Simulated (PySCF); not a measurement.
# B3LYP/STO-3G run of SiH2Cl2 (dichlorosilane (DCS))

Aim: the vertical singlet–triplet gap of SiH2Cl2 (dichlorosilane (DCS)) at B3LYP/STO-3G, from 2 runs. The job is set up through a Python script.

The calculation is run with PySCF 2.14.0.

6 further runs of the same task are left out: 6 set aside as unsound or not needed.

## Step 1: The molecule

SiH2Cl2: 5 atoms, total charge 0, spin state singlet. As SMILES, `Cl[SiH2]Cl`. The shape is that of a PBE0-D4/def2-TZVP optimisation.

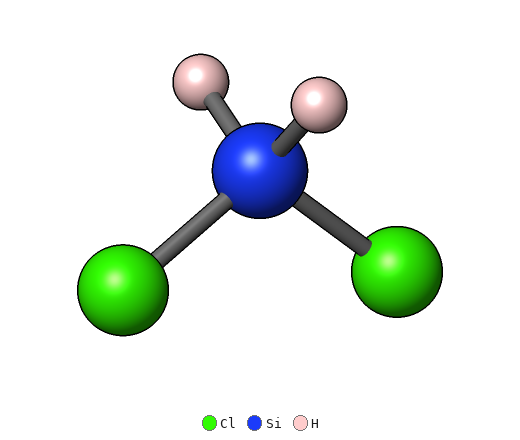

Viewed from a chosen angle; chlorine green, silicon blue, hydrogen pink.

## Step 2: The energy at B3LYP/STO-3G

Input file input.py:

```python
from pyscf import gto, dft

mol = gto.M(
    atom='''
Cl    -1.957945    -0.743418     3.041136
Si     0.258515    -0.135493    -0.054613
Cl    -1.510269     2.261624    -2.501997
H      0.665184    -2.574185    -1.343973
H      2.639003     1.051822     0.781213
''',
    max_memory=1860,
    unit='bohr',
    charge=0,
    basis='sto-3g',
    verbose=3,
)

ks = dft.RKS(mol)
ks.xc = 'b3lyp'
ks.conv_tol = 1e-10
ks.grids.level = 5
ks.kernel()
if not ks.converged:
    ks = ks.newton().run(ks.mo_coeff, ks.mo_occ)

energy = ks.e_tot
print('E = %.10f Eh' % energy)
```

Started as:

```
$ OMP_NUM_THREADS=1 python input.py
```

The program printed:

```text
converged SCF energy = -1197.79413177778
E = -1197.7941317778 Eh
```

Wall time 3.9 s (1 thread of Arm Neoverse V1, shared host); peak memory 0.24 GiB.

## Step 3: The triplet, same level

Input file run.py:

```python
from pyscf import gto, dft

mol = gto.M(
    atom='''
Cl      -1.036100      -0.393400       1.609300
Si       0.136800      -0.071700      -0.028900
Cl      -0.799200       1.196800      -1.324000
H        0.352000      -1.362200      -0.711200
H        1.396500       0.556600       0.413400
''',
    verbose=4,
    spin=2,
    max_memory=1860,
    basis='sto-3g',
)

mf = dft.UKS(mol)
mf.xc = 'b3lyp'
mf.grids.level = 5
mf.conv_tol = 1e-10
mf.kernel()
if not mf.converged:
    mf = mf.newton().run(mf.mo_coeff, mf.mo_occ)

energy = mf.e_tot
print('Final energy', energy)
```

Started as:

```
$ OMP_NUM_THREADS=1 python run.py
```

The program printed:

```text
PySCF version 2.14.0

[INPUT] num. atoms = 5
[INPUT] num. electrons = 50
[INPUT] charge = 0
[INPUT] spin (= nelec alpha-beta = 2S) = 2
[INPUT] symmetry False subgroup None
[INPUT] Mole.unit = angstrom
[INPUT] Symbol           X                Y                Z      unit          X                Y                Z       unit  Magmom
[INPUT]  1 Cl    -1.036100000000  -0.393400000000   1.609300000000 AA   -1.957945237662  -0.743418257404   3.041136252263 Bohr   0.0
[INPUT]  2 Si     0.136800000000  -0.071700000000  -0.028900000000 AA    0.258514533841  -0.135493363131  -0.054613085000 Bohr   0.0
[INPUT]  3 Cl    -0.799200000000   1.196800000000  -1.324000000000 AA   -1.510269118752   2.261624225879  -2.501997388924 Bohr   0.0
[INPUT]  4 H      0.352000000000  -1.362200000000  -0.711200000000 AA    0.665183595847  -2.574184926883  -1.343973219791 Bohr   0.0
[INPUT]  5 H      1.396500000000   0.556600000000   0.413400000000 AA    2.639002532955   1.051821560933   0.781212779895 Bohr   0.0

nuclear repulsion = 191.96342107857
number of shells = 17
number of NR pGTOs = 87
number of NR cGTOs = 29
basis = sto-3g
ecp = {}

******** <class 'pyscf.dft.uks.UKS'> ********
method = UKS
initial guess = minao
damping factor = 0
level_shift factor = 0
DIIS = <class 'pyscf.scf.diis.CDIIS'>
diis_start_cycle = 1
diis_space = 8
diis_damp = 0
SCF conv_tol = 1e-10
SCF conv_tol_grad = None
SCF max_cycles = 50
direct_scf = True
direct_scf_tol = 1e-13
number electrons alpha = 26  beta = 24
XC library pyscf.dft.libxc version 7.0.0
    S. Lehtola, C. Steigemann, M. J.T. Oliveira, and M. A.L. Marques.,  SoftwareX 7, 1–5 (2018)
XC functionals = b3lyp
    P. J. Stephens, F. J. Devlin, C. F. Chabalowski, and M. J. Frisch.,  J. Phys. Chem. 98, 11623 (1994)
radial grids:
    Treutler-Ahlrichs [JCP 102, 346 (1995); DOI:10.1063/1.469408] (M4) radial grids

becke partition: Becke, JCP 88, 2547 (1988); DOI:10.1063/1.454033
pruning grids: <function nwchem_prune>
grids dens level: 5
symmetrized grids: False
atomic radii adjust function: <function treutler_atomic_radii_adjust>
small_rho_cutoff = 0
Set gradient conv threshold to 1e-05
tot grids = 176728
init E= -1197.21110588087
[... the frontier-level lines of each cycle are left out ...]


cycle= 1 E= -1197.37832556501  delta_E= -0.167  |g|= 0.238  |ddm|= 2.76


cycle= 2 E= -1197.34997086712  delta_E= 0.0284  |g|= 0.323  |ddm|= 1.99


cycle= 3 E= -1197.48209901445  delta_E= -0.132  |g|= 0.0438  |ddm|= 1.34


cycle= 4 E= -1197.48366896403  delta_E= -0.00157  |g|= 0.0278  |ddm|= 0.218


cycle= 5 E= -1197.48364315678  delta_E= 2.58e-05  |g|= 0.0284  |ddm|= 0.205


cycle= 6 E= -1197.48499896601  delta_E= -0.00136  |g|= 0.00535  |ddm|= 0.125


cycle= 7 E= -1197.48507972751  delta_E= -8.08e-05  |g|= 0.000935  |ddm|= 0.0642


cycle= 8 E= -1197.48508308521  delta_E= -3.36e-06  |g|= 0.000116  |ddm|= 0.0123


cycle= 9 E= -1197.48508311408  delta_E= -2.89e-08  |g|= 3.35e-05  |ddm|= 0.000772


cycle= 10 E= -1197.48508311565  delta_E= -1.57e-09  |g|= 3.72e-06  |ddm|= 0.000191


cycle= 11 E= -1197.48508311569  delta_E= -3.87e-11  |g|= 5.5e-07  |ddm|= 5.21e-05


Extra cycle  E= -1197.48508311568  delta_E= 9.09e-12  |g|= 2.14e-06  |ddm|= 1.23e-05
converged SCF energy = -1197.48508311568  <S^2> = 2.0027675  2S+1 = 3.0018444
Final energy -1197.4850831156784
```

Wall time 8.4 s (1 thread of Arm Neoverse V1, shared host); peak memory 0.25 GiB.

## Step 4: Outcome

Level: B3LYP/STO-3G.

| quantity | value |
| --- | --- |
| singlet: total energy | -1197.79413 Eh |
| singlet: dipole moment | 2.59 D |
| singlet: HOMO energy | -6.89 eV |
| singlet: LUMO energy | 2.96 eV |
| singlet: HOMO–LUMO gap | 9.85 eV |
| triplet: total energy | -1197.48508 Eh |
| triplet: dipole moment | 2.36 D |
| triplet: ⟨S²⟩ | 2.003 |
| vertical energy of the triplet above the singlet | 8.410 eV |

What this shows: At this shape the triplet lies 8.41 eV (811 kJ/mol) above the singlet. In a minimal basis such a difference can be off by several eV, whatever the method. Mulliken charges (singlet) run from -0.31 on Cl1 to +0.77 on Si2; they depend strongly on the basis. Mulliken charges (triplet) run from -0.20 on Cl3 to +0.56 on Si2; they depend strongly on the basis.
